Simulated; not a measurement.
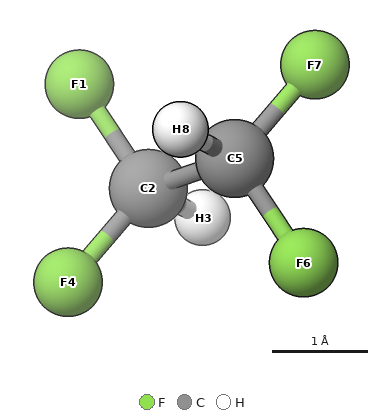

Figure 1. The input geometry (ball-and-stick view, seen at a tilt; atoms are numbered from 1 in the order of the input).

Run report: C2H2F4, single-point calculation

C2H2F4, computed with RKS PBE0-D4/def2-TZVPP.

The geometry is the reactant side of a reaction. The reaction was set up to form F1–H8 and to break F1–C2 and C5–H8 (atoms counted from 1 in the order of the input); sticks are drawn by distance alone. The geometry comes from this level: PBE0-D4/def2-TZVP.

Input file:
```yaml
crystal:
  periodic: [false, false, false]
  atoms:
    - {symbol: F, position_ang: [-1.532481, -0.802111, -0.250932]}
    - {symbol: C, position_ang: [-0.189555, -0.714958, -0.179118]}
    - {symbol: H, position_ang: [0.248454, -1.026112, -1.132938]}
    - {symbol: F, position_ang: [0.237866, -1.535071, 0.801136]}
    - {symbol: C, position_ang: [0.189582, 0.714984, 0.179145]}
    - {symbol: F, position_ang: [1.532512, 0.802128, 0.250966]}
    - {symbol: F, position_ang: [-0.237833, 1.535093, -0.801115]}
    - {symbol: H, position_ang: [-0.248445, 1.026147, 1.132956]}
basis:
  gaussian: {orbitals: def2-TZVPP}
hamiltonian: {xc: pbe0, dispersion: d4}
output: {orbitals: {seedname: orbitals}}
```

Machine: 4 threads of Arm Neoverse V1, 23 GiB of memory available, shared host.

Command:
```bash
dft run in.yaml --threads 4 --pin off --events-out ev --progress --plain --max-ram 9574MiB
```

The program's output:
```
Functional definition: PBE0
  name "PBE0"
  cite "Adamo & Barone, J. Chem. Phys. 110, 6158 (1999) doi:10.1063/1.478522"
  cite "Perdew, Burke & Ernzerhof, Phys. Rev. Lett. 77, 3865 (1996) doi:10.1103/PhysRevLett.77.3865"
  parent pbe
  parameter a = 0.25
  parameter kappa = 0.804
  parameter beta = 0.06672455060314922
  exchange = (1 - a)*pbe_x(kappa = kappa, mu = beta*pi^2/3) + a*exact_x
  correlation = pbe_c(beta = beta)
1102 factors; their error is unknown
mean field evaluation 1: about -12965.1451 eV, gradient 3.6e1 eV
mean field evaluation 2: about -12964.8061 eV, gradient 4.1e1 eV
mean field evaluation 4: about -12966.8488 eV, gradient 1.4e0 eV
mean field evaluation 8: about -12966.8806 eV, gradient 5.4e-1 eV
mean field evaluation 16: about -12966.8810 eV, gradient 2.4e-5 eV
mean field -12966.88095062 eV, -476.5240856677 hartree, gradient 2.4e-5 eV, S^2 0.000000; 0 other end points of the search recorded, 0 dependent functions left out
reference -12966.88096935 eV, -476.5240863560 hartree; 25, 25 occupied and 189, 189 virtual orbitals, 1102 factors
Total energy: -12966.97724452 eV, -476.5276244033 hartree
```

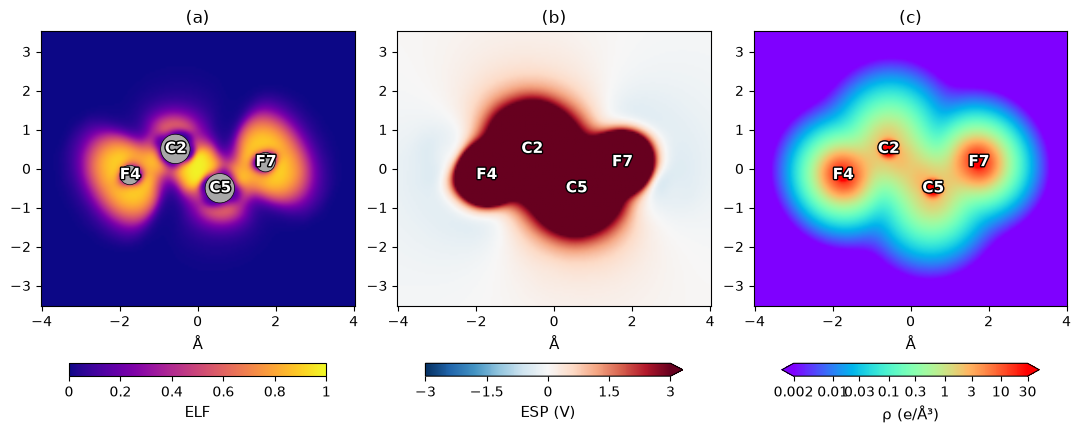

Figure 2. (a) ELF; (b) electrostatic potential; (c) electron density on the plane of atoms F4, C2 and C5. Grey discs, where drawn, cover atomic cores. The section cuts through C and F sites.

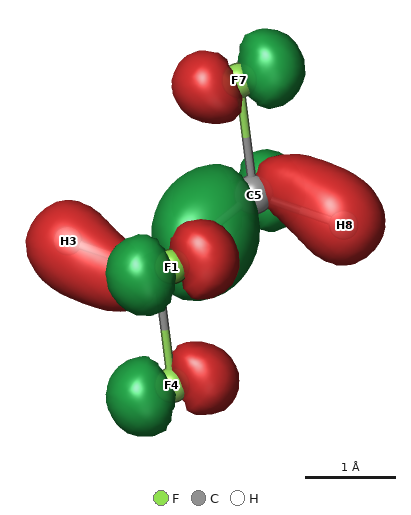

Figure 3. The HOMO at ±0.2 Å⁻³ᐟ² (green and red are the two phases), seen at an oblique angle. By Hirshfeld shares it lies mainly on C2 (20 %), C5 (20 %), F1 (10 %), F4 (10 %) and F6 (10 %); it is gerade (even under inversion). Its energy is −9.88 eV.

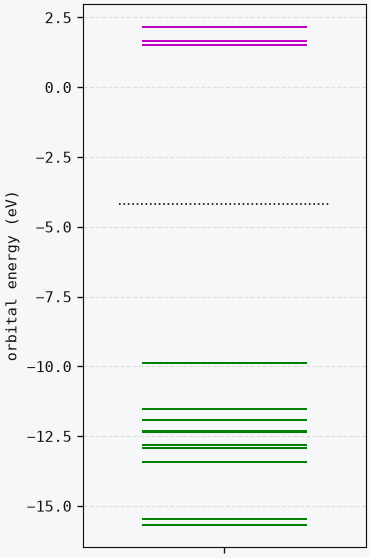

Figure 4. Orbital energies near the frontier; the dotted line parts filled from empty levels, and levels within 0.02 eV of each other stand side by side. Highest filled −9.88 eV, lowest empty 1.50 eV, 11.38 eV apart.

Key numbers:

| quantity | value |
| --- | --- |
| outcome | converged |
| total energy | −12966.9772 eV |
| mean-field energy | −12966.8810 eV |
| dispersion energy | −0.0963 eV |
| SCF solution under orbital rotations | stable |
| HOMO | −9.88 eV |
| LUMO | 1.50 eV |
| wall time | 2 s (CPU time 7.2 s) |
| peak memory | 0.43 GiB |
